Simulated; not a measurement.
# Formation energy of O_i in B₂O₃

An O interstitial, placed in a void with 4 neighbours (O_i) in B₂O₃ (Cmc2₁), in a supercell of 80 atoms, by PBEsol. Formation energies are given with chemical potentials of the pure elements. For O this is the O-rich limit, where the defect costs the least; under B-rich conditions every energy is 4.10 eV higher. The solid line is the lowest formation energy, dotted lines continue each charge state, and the slope is the charge.

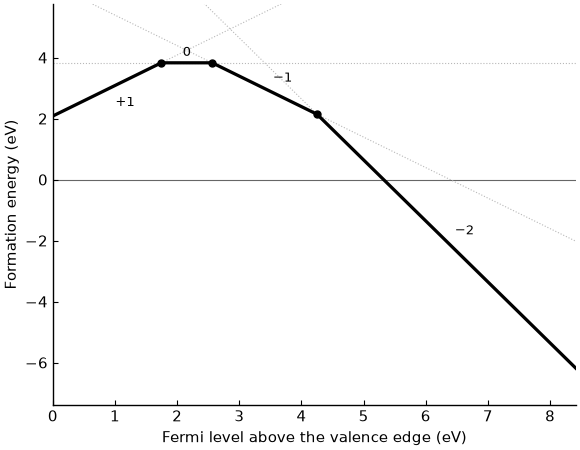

As the Fermi level rises through the gap, the lowest state goes +1 → 0 → −1 → −2. The transition levels are ε(+1/0) = 1.74 eV, ε(0/−1) = 2.56 eV and ε(−1/−2) = 4.25 eV above the valence edge. The formation energy is negative above about 5.3 eV; the crystal would take up the defect until the Fermi level leaves that range.

```
charge state  formation energy at the valence edge (eV)  at the conduction edge (eV)
          +1                                       2.08                        10.50
           0                                       3.83                         3.83
          −1                                       6.39                        −2.02
          −2                                      10.64                        −6.19
```

Charge states from +1 to −2 were run. Only this site was run; in some charge states another one may be lower. Charged states carry corrections for the periodic images and the potential's zero, of up to 1.45 eV. PBEsol gives a gap of 8.41 eV, probably less than the measured one, and it can misplace deep levels by an eV or more.

Unless a measurement is named, the values are calculated.

Wall times in the study that this comes from, which may hold more runs than are used here, all on 4 threads of Arm Neoverse V2, shared host:

| run | level | formula | atoms | charge | k-mesh | cutoff | runs | wall time |
| --- | --- | --- | --- | --- | --- | --- | --- | --- |
| cell relaxation | PBEsol | B2O3 | 10 | 0 | 7×7×7 | 420 eV | 1 | 18 s |
| DFPT phonons | PBEsol | B2O3 | 10 | 0 | 6×6×6 | 420 eV | 1 | 1.7 min |
| relaxation of atoms | PBEsol | B32O49 | 81 | -2 to 0 | 1×1×1 | 420 eV | 2 | 43 to 63 s each |
| relaxation of atoms | PBEsol, spin-polarised | B32O49 | 81 | -2 to +1 | 1×1×1 | 420 eV | 4 | 68 s to 1.9 min each |
| relaxation of atoms and bands | PBEsol | B2O3 | 10 | 0 | 2×2×2 | 420 eV | 1 | 9.9 s |
| SCF, from a saved state | PBEsol | B32O49 | 81 | -2 to 0 | 2×2×2 | 420 eV | 2 | 46 to 47 s each |
| SCF and fields at the nuclei, from a saved state | PBEsol, spin-polarised | B32O49 | 81 | -2 to +1 | 2×2×2 | 420 eV | 4 | 96 s to 1.7 min each |
| SCF and bands | PBEsol | B2O3 | 10 | 0 | 4×4×4 | 420 eV | 1 | 10 s |
| place-levels (post-processing) | PBEsol | B32O49 | 81 | 0 | – | – | 1 | 0.35 s |

Each time is that of one step. Some steps read the files of earlier runs, which need not all be listed here.
